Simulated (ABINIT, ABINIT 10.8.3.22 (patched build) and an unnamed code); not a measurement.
**AlP (F-43m): one GW calculation in two programs**

At matched settings, how closely do two programs agree for AlP (F-43m)?

Main program and level: ABINIT 10.8.3.22 (patched build) and the unnamed code; PBE and many-body steps on it, plane waves.

The database entry behind the starting cell differs from later determinations by our own check (0.1 to 0.3 % short, probably kX units), so it need not match the best structure at ambient conditions.

## 1. Set-up

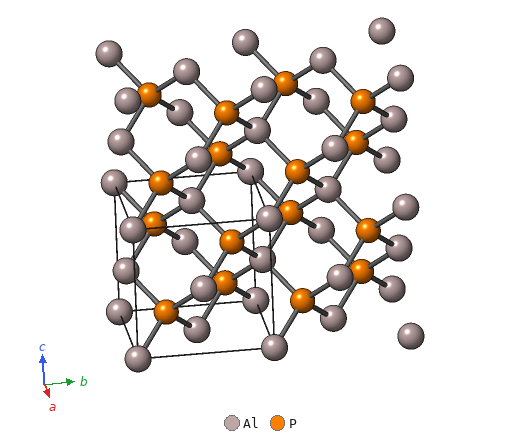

The cell as given, slightly off an axis (aluminium light grey, phosphorus orange). 1×2×2 cells are drawn. This picture shows the conventional cell, with its axes. Bonds to atoms that aren't drawn are left out. Some periodic images of atoms are drawn too.

The cell and positions come from the Crystallography Open Database and are kept as given unless a step says otherwise.

## 2. Empty states on the mesh, 4×4×4 mesh, 290 bands

This step: ABINIT 10.8.3.22 (patched build); DFT, PBE, plane waves, norm-conserving pseudopotentials.

The sums over transitions need many empty states on a uniform mesh; this step solves for them.

Contents of run.abi:

```
acell 3*1.0 Angstrom
rprim 
  -0.000000000000 2.725500000000 2.725500000000
  2.725500000000 -0.000000000000 2.725500000000
  2.725500000000 2.725500000000 -0.000000000000
ntypat 2
znucl 13 15
natom 2
typat 1 2
xred 
  0.000000000000 0.000000000000 0.000000000000
  0.250000000000 0.250000000000 0.250000000000
pp_dirpath "pseudos"
pseudos "Al.upf, P.upf"
ecut 18
ngkpt 4 4 4
nshiftk 1
shiftk 0 0 0
kptopt 1
chksymbreak 0
iscf -2
irdden 1
istwfk *1
nband 290
nbdbuf 26
tolwfr 1e-09
nstep 60
prtvol 0
indata_prefix "in"
outdata_prefix "out"
tmpdata_prefix "tmp"
```

Launch:

```
> abinit run.abi > log
```

Numbers of over 12 decimals in the logs are rounded to 6 here.

Log:

```text
.Version 10.8.3.22 of ABINIT. v10.8.2 released Aug 2026.

 Symmetries : space group F-4 3 m (#216); Bravais cF (face-center cubic)
[... echo of the input left out ...]
== DATASET  1 ==================================================================
-   mpi_nproc: 1, omp_nthreads: -1 (-1 if OMP is not activated)

--- !DatasetInfo
iteration_state: {dtset: 1, }
dimensions: {natom: 2, nkpt: 8, mband: 290, nsppol: 1, nspinor: 1, nspden: 1, mpw: 1008, }
cutoff_energies: {ecut:  18.0, pawecutdg:  -1.0, }
[...]
7.16404    7.16404    7.17993    7.17993    7.17993    7.26343    7.26343    7.26555
   7.26555    7.26556    7.26746    7.31804    7.31805    7.31817    7.36841    7.37261
   7.38331    7.38360
 prteigrs : prtvol=0 or 1, do not print more k-points.

== END DATASET(S) ==============================================================
================================================================================

 -outvars: echo values of variables after computation  --------
            nband         290
             nkpt           8
          spgroup         216
 [... the other variables as echoed above ...]

 Calculation completed.
```

It took 70 s on 1 MPI rank of Arm Neoverse V2, shared host; peak memory 0.09 GiB.

Numbers from this step:

```yaml
gap: 1.564 eV
k_of_the_valence_top: 0, 0, 0
k_of_the_conduction_bottom: 0.5, 0.5, 0
least_direct_gap: 3.325 eV
k_points_computed: 8
lowest_point_of_the_top_converged_band_above_the_valence_top: 186.3599 eV
```

On this mesh the gap is 1.564 eV.

The density comes from a self-consistent run that is not shown.

## 3. Screening, 4×4×4 mesh, 110 bands, screening to 141.5 eV

The RPA dielectric matrix is built and inverted for each q.

This step: RPA screening on PBE, plane waves, norm-conserving pseudopotentials.

Changes to run.abi since step 2:

```diff
@@ -20,10 +20,11 @@
 chksymbreak 0
-iscf -2
-irdden 1
 istwfk *1
-nband 290
-nbdbuf 26
-tolwfr 1e-09
-nstep 60
-prtvol 0
+occopt 1
+irdwfk 1
+optdriver 3
+nband 110
+ecuteps 5.2
+inclvkb 2
+awtr 1
+symchi 1
 indata_prefix "in"
```

Launch:

```
> abinit run.abi > log
```

Log:

```text
.Version 10.8.3.22 of ABINIT. v10.8.2 released Aug 2026.

 Symmetries : space group F-4 3 m (#216); Bravais cF (face-center cubic)
[... echo of the input left out ...]
== DATASET  1 ==================================================================
-   mpi_nproc: 1, omp_nthreads: -1 (-1 if OMP is not activated)

--- !DatasetInfo
iteration_state: {dtset: 1, }
dimensions: {natom: 2, nkpt: 8, mband: 110, nsppol: 1, nspinor: 1, nspden: 1, mpw: 1008, }
cutoff_energies: {ecut:  18.0, pawecutdg:  -1.0, }
electrons: {nelect:   8.00000000E+00, charge:   0.00000000E+00, occopt:   1.00000000E+00, tsmear:   1.00000000E-02, }

 SCREENING: Calculation of the susceptibility and dielectric matrices

 Based on a program developped by R.W. Godby, V. Olevano, G. Onida, and L. Reining.
 Incorporated in ABINIT by V. Olevano, G.-M. Rignanese, and M. Torrent.
.Using double precision arithmetic ; gwpc =  8

[... cell and pseudopotentials left out ...]
--------------------------------------------------------------------------------

 ==== K-mesh for the wavefunctions ====
 Number of points in the irreducible wedge :     8
[... list of points left out ...]
 Together with 24 symmetry operations and time-reversal symmetry
 yields    64 points in the full Brillouin Zone.

 ==== Q-mesh for the screening function ====
 Number of points in the irreducible wedge :     8
[... list of points left out ...]
 Together with 24 symmetry operations and time-reversal symmetry
 yields    64 points in the full Brillouin Zone.

 setmesh: FFT mesh size selected  =    24x   24x   24
          total number of points  =        13824

 vcoul_init : cutoff-mode = AUXILIARY_FUNCTION
 q-points for optical limit:   1
     1)      0.000010    0.000020    0.000030

- screening: taking advantage of time-reversal symmetry
- Maximum band index for partially occupied states nbvw = 4
- Remaining bands to be divided among processors   nbcw = 106
- Number of bands treated by each node ~106

 Number of electrons calculated from density =    8.0000; Expected =    8.0000
 average of density, n =  0.029277
 r_s =    2.0128
 omega_plasma =   16.5051 [eV]

 calculating chi0 at frequencies [eV] :
  1    0.000000E+00    0.000000E+00
  2    0.000000E+00    1.650509E+01

--------------------------------------------------------------------------------
  q-point number  1        q = ( 0.000000, 0.000000, 0.000000) [r.l.u.]
--------------------------------------------------------------------------------
[... chi0 elements left out ...]
 For q-point:  0.000010 0.000020 0.000030
  dielectric constant =  10.6880
  dielectric constant without local fields =  12.1745

  Average fulfillment of the sum rule on Im[epsilon] for q-point    1 :     89.24  [%]
[... wings left out ...]
  q-point number  2        q = ( 0.250000, 0.000000, 0.000000) [r.l.u.]
--------------------------------------------------------------------------------
[... chi0 elements left out ...]
  Average fulfillment of the sum rule on Im[epsilon] for q-point    2 :     91.84  [%]

 [... 6 further q-points ...]
```

Wall time 16 s (1 MPI rank); peak memory 0.26 GiB.

This step gave:

```
ε∞ with local fields, on this mesh, along the program's q direction : 10.69
the same without local fields                                       : 12.17
plasma frequency                                                    : 16.51 eV
plane waves in the screening matrix                                 : 169
```

Local fields lower ε∞ by 12 %. On a Γ-centred mesh this coarse the value itself is usually too large, while a short band sum pulls it down.

## 4. ABINIT, norm-conserving, Godby-Needs plasmon pole

The self-energy is evaluated for the states that the input lists, and the levels follow from it, in one-shot runs by the linearised quasiparticle equation.

This step: G0W0 on PBE, plane waves, norm-conserving pseudopotentials.

Changes to run.abi since step 3:

```diff
@@ -23,8 +23,17 @@
 irdwfk 1
-optdriver 3
+optdriver 4
 nband 110
+gwcalctyp 0
+ecutsigx 18
+symsigma 1
+nkptgw 2
+kptgw 
+  0.0000000000 0.0000000000 0.0000000000
+  0.5000000000 0.5000000000 0.0000000000
+bdgw 
+  2 8
+  3 6
 ecuteps 5.2
-inclvkb 2
-awtr 1
-symchi 1
+irdscr 1
+ppmodel 1
 indata_prefix "in"
```

Launch:

```
> abinit run.abi > log
```

Log:

```text
.Version 10.8.3.22 of ABINIT. v10.8.2 released Aug 2026.

 Symmetries : space group F-4 3 m (#216); Bravais cF (face-center cubic)
[... echo of the input left out ...]
== DATASET  1 ==================================================================
-   mpi_nproc: 1, omp_nthreads: -1 (-1 if OMP is not activated)

--- !DatasetInfo
iteration_state: {dtset: 1, }
dimensions: {natom: 2, nkpt: 8, mband: 110, nsppol: 1, nspinor: 1, nspden: 1, mpw: 1008, }
cutoff_energies: {ecut:  18.0, pawecutdg:  -1.0, }
electrons: {nelect:   8.00000000E+00, charge:   0.00000000E+00, occopt:   1.00000000E+00, tsmear:   1.00000000E-02, }

 SIGMA: Calculation of the GW corrections

 Based on a program developped by R.W. Godby, V. Olevano, G. Onida, and L. Reining.
 Incorporated in ABINIT by V. Olevano, G.-M. Rignanese, and M. Torrent.
.Using double precision arithmetic ; gwpc =  8

[... cell and pseudopotentials left out ...]
--------------------------------------------------------------------------------

 ==== K-mesh for the wavefunctions ====
 Number of points in the irreducible wedge :     8
[... list of points left out ...]
 Together with 24 symmetry operations and time-reversal symmetry
 yields    64 points in the full Brillouin Zone.

 ==== Q-mesh for screening function ====
 Number of points in the irreducible wedge :     8
[... list of points left out ...]
 Together with 24 symmetry operations and time-reversal symmetry
 yields    64 points in the full Brillouin Zone.

 vcoul_init : cutoff-mode = AUXILIARY_FUNCTION
 q-points for optical limit:   1
     1)      0.000010    0.000020    0.000030
 setmesh: FFT mesh size selected  =    27x   27x   27
          total number of points  =        19683

 Number of electrons calculated from density =    8.0000; Expected =    8.0000
 average of density, n =  0.029277
 r_s =    2.0128
 omega_plasma =   16.5051 [eV]

 === KS Band Gaps ===
  >>>> For spin  1
   Minimum direct gap =   3.3252 [eV], located at k-point      :   0.0000  0.0000  0.0000
   Fundamental gap    =   1.5639 [eV], Top of valence bands at :   0.0000  0.0000  0.0000
                                       Bottom of conduction at :   0.5000  0.5000  0.0000
 SIGMA fundamental parameters:
 PLASMON POLE MODEL  1
 number of plane-waves for SigmaX                  965
 number of plane-waves for SigmaC and W            169
 number of plane-waves for wavefunctions           965
 number of bands                                   110
 number of independent spin polarizations            1
 number of spinorial components                      1
 number of k-points in IBZ                           8
 number of q-points in IBZ                           8
 number of symmetry operations                      24
 number of k-points in BZ                           64
 number of q-points in BZ                           64
 number of frequencies for dSigma/dE                 9
 frequency step for dSigma/dE [eV]                0.25
 number of omega for Sigma on real axis              0
 max omega for Sigma on real axis  [eV]           0.00
 zcut for avoiding poles [eV]                     0.10

 EPSILON^-1 parameters (SCR file):
 dimension of the eps^-1 matrix on file            169
 dimension of the eps^-1 matrix used               169
 number of plane-waves for wavefunctions           965
 number of bands                                   110
 number of q-points in IBZ                           8
 number of frequencies                               2
 number of real frequencies                          1
 number of imag frequencies                          1

 matrix elements of self-energy operator (all in [eV])

 Perturbative Calculation

--- !SelfEnergy_ee
iteration_state: {dtset: 1, }
kpoint     : [   0.000,    0.000,    0.000, ]
spin       : 1
KS_gap     :    3.325
QP_gap     :    4.222
Delta_QP_KS:    0.897
data: !SigmaeeData |
     Band     E0 <VxcDFT>   SigX SigC(E0)      Z dSigC/dE  Sig(E)    E-E0       E
        2   3.875 -11.917 -14.194   1.376   0.766  -0.305 -12.607  -0.690   3.185
        3   3.875 -11.917 -14.194   1.376   0.766  -0.305 -12.607  -0.690   3.185
        4   3.875 -11.917 -14.194   1.376   0.766  -0.305 -12.607  -0.690   3.185
        5   7.200 -10.063  -5.461  -4.337   0.779  -0.283  -9.856   0.206   7.407
        6   8.440  -9.549  -4.917  -4.308   0.777  -0.287  -9.297   0.252   8.691
        7   8.440  -9.549  -4.917  -4.308   0.777  -0.287  -9.297   0.252   8.691
        8   8.440  -9.549  -4.917  -4.308   0.777  -0.287  -9.297   0.252   8.691

--- !SelfEnergy_ee
iteration_state: {dtset: 1, }
kpoint     : [   0.500,    0.500,    0.000, ]
spin       : 1
KS_gap     :    3.679
QP_gap     :    4.552
Delta_QP_KS:    0.872
data: !SigmaeeData |
     Band     E0 <VxcDFT>   SigX SigC(E0)      Z dSigC/dE  Sig(E)    E-E0       E
        3   1.760 -10.976 -14.079   2.041   0.756  -0.323 -11.779  -0.804   0.956
        4   1.760 -10.976 -14.079   2.041   0.756  -0.323 -11.779  -0.804   0.956
        5   5.439  -8.285  -4.492  -3.707   0.795  -0.258  -8.216   0.069   5.508
        6   6.343  -9.002  -4.950  -3.799   0.791  -0.265  -8.802   0.200   6.543

== END DATASET(S) ==============================================================
================================================================================

 -outvars: echo values of variables after computation  --------
           etotal      0.0000000000E+00
            nband         110
             nkpt           8
          spgroup         216
 [... the other variables as echoed above ...]

 Calculation completed.
```

The job ended after 15 s (1 MPI rank; peak memory 0.27 GiB).

This step gave:

```yaml
g0w0_gap_on_the_points_computed: 2.323 eV
starting_gap_on_the_mesh: 1.564 eV
k_of_the_valence_top: 0, 0, 0
k_of_the_conduction_bottom: 0.5, 0.5, 0
z_at_the_valence_top: 0.766
z_at_the_conduction_bottom: 0.795
least_direct_g0w0_gap_on_the_computed_points: 4.222 eV
```

The gap on the mesh goes from 1.56 eV to 2.32 eV, a correction of +0.76 eV.

## 5. Screening, 4×4×4 mesh, 110 bands, screening to 141.5 eV

This step: RPA screening on PBE, plane waves, norm-conserving pseudopotentials.

Changes to run.abi since step 4:

```diff
@@ -23,17 +23,14 @@
 irdwfk 1
-optdriver 4
+optdriver 3
 nband 110
-gwcalctyp 0
-ecutsigx 18
-symsigma 1
-nkptgw 2
-kptgw 
-  0.0000000000 0.0000000000 0.0000000000
-  0.5000000000 0.5000000000 0.0000000000
-bdgw 
-  2 8
-  3 6
 ecuteps 5.2
-irdscr 1
-ppmodel 1
+inclvkb 2
+awtr 1
+symchi 1
+gwcalctyp 2
+nfreqre 16
+freqremax 40 eV
+nfreqim 8
+spmeth 1
+nomegasf 120
 indata_prefix "in"
```

Launch:

```
> abinit run.abi > log
```

Log:

```text
.Version 10.8.3.22 of ABINIT. v10.8.2 released Aug 2026.

 Symmetries : space group F-4 3 m (#216); Bravais cF (face-center cubic)
[... echo of the input left out ...]
== DATASET  1 ==================================================================
-   mpi_nproc: 1, omp_nthreads: -1 (-1 if OMP is not activated)

--- !DatasetInfo
iteration_state: {dtset: 1, }
dimensions: {natom: 2, nkpt: 8, mband: 110, nsppol: 1, nspinor: 1, nspden: 1, mpw: 1008, }
cutoff_energies: {ecut:  18.0, pawecutdg:  -1.0, }
electrons: {nelect:   8.00000000E+00, charge:   0.00000000E+00, occopt:   1.00000000E+00, tsmear:   1.00000000E-02, }

 SCREENING: Calculation of the susceptibility and dielectric matrices

 Based on a program developped by R.W. Godby, V. Olevano, G. Onida, and L. Reining.
 Incorporated in ABINIT by V. Olevano, G.-M. Rignanese, and M. Torrent.
.Using double precision arithmetic ; gwpc =  8

[... cell and pseudopotentials left out ...]
--------------------------------------------------------------------------------

 ==== K-mesh for the wavefunctions ====
 Number of points in the irreducible wedge :     8
[... list of points left out ...]
 Together with 24 symmetry operations and time-reversal symmetry
 yields    64 points in the full Brillouin Zone.

 ==== Q-mesh for the screening function ====
 Number of points in the irreducible wedge :     8
[... list of points left out ...]
 Together with 24 symmetry operations and time-reversal symmetry
 yields    64 points in the full Brillouin Zone.

 setmesh: FFT mesh size selected  =    24x   24x   24
          total number of points  =        13824

 vcoul_init : cutoff-mode = AUXILIARY_FUNCTION
 q-points for optical limit:   1
     1)      0.000010    0.000020    0.000030

- screening: taking advantage of time-reversal symmetry
- Maximum band index for partially occupied states nbvw = 4
- Remaining bands to be divided among processors   nbcw = 106
- Number of bands treated by each node ~106

 Number of electrons calculated from density =    8.0000; Expected =    8.0000
 average of density, n =  0.029277
 r_s =    2.0128
 omega_plasma =   16.5051 [eV]

 calculating chi0 at frequencies [eV] :
  1    0.000000E+00    0.000000E+00
  2    2.666667E+00    0.000000E+00
  3    5.333333E+00    0.000000E+00
[...]
23    0.000000E+00    4.203560E+01
 24    0.000000E+00    5.918659E+01

--------------------------------------------------------------------------------
  q-point number  1        q = ( 0.000000, 0.000000, 0.000000) [r.l.u.]
--------------------------------------------------------------------------------
[... chi0 elements left out ...]
  [... further frequencies ...]

 No. of calculated frequencies >  15, stop printing
 For q-point:  0.000010 0.000020 0.000030
  dielectric constant =  10.8340
  dielectric constant without local fields =  12.3502

  Average fulfillment of the sum rule on Im[epsilon] for q-point    1 :     89.25  [%]
[... wings left out ...]
  q-point number  2        q = ( 0.250000, 0.000000, 0.000000) [r.l.u.]
--------------------------------------------------------------------------------
[... chi0 elements left out ...]
  [... further frequencies ...]

 No. of calculated frequencies >  15, stop printing
  Average fulfillment of the sum rule on Im[epsilon] for q-point    2 :     91.84  [%]

 [... 6 further q-points ...]
```

It took 31 s on 1 MPI rank; peak memory 0.32 GiB.

This step gave:

- ε∞ with local fields, on this mesh, along the program's q direction: 10.83
- the same without local fields: 12.35
- plasma frequency: 16.51 eV
- plane waves in the screening matrix: 169

(Continued in part 2 of 2.)

[Paths, hosts, dates, memory and timing lines, banners, echoed tables and standing remarks are left out of the program output.]

[Logs are printed without paths, hosts, clocks, repeated set-up lines and the standing remarks that a program may print on its own settings, such as how far it seeks lower states.]

[Runs of the session that timed out or met a known fault of the program may be left out.]

[Hosts, paths, dates, database ids (printed as entryN), source tags and the programs' standing remarks are cut or masked in the printed files.]

[G0W0 gaps are taken among the corrected bands and points alone; a level outside them can change the order at an edge.]

[Where the unnamed code stands beside ABINIT at settings called matched, ABINIT's density can come from a denser mesh and the files from another edition; pairs whose starting gaps differed by over 0.03 eV were left out, so agreement reads better than it is.]
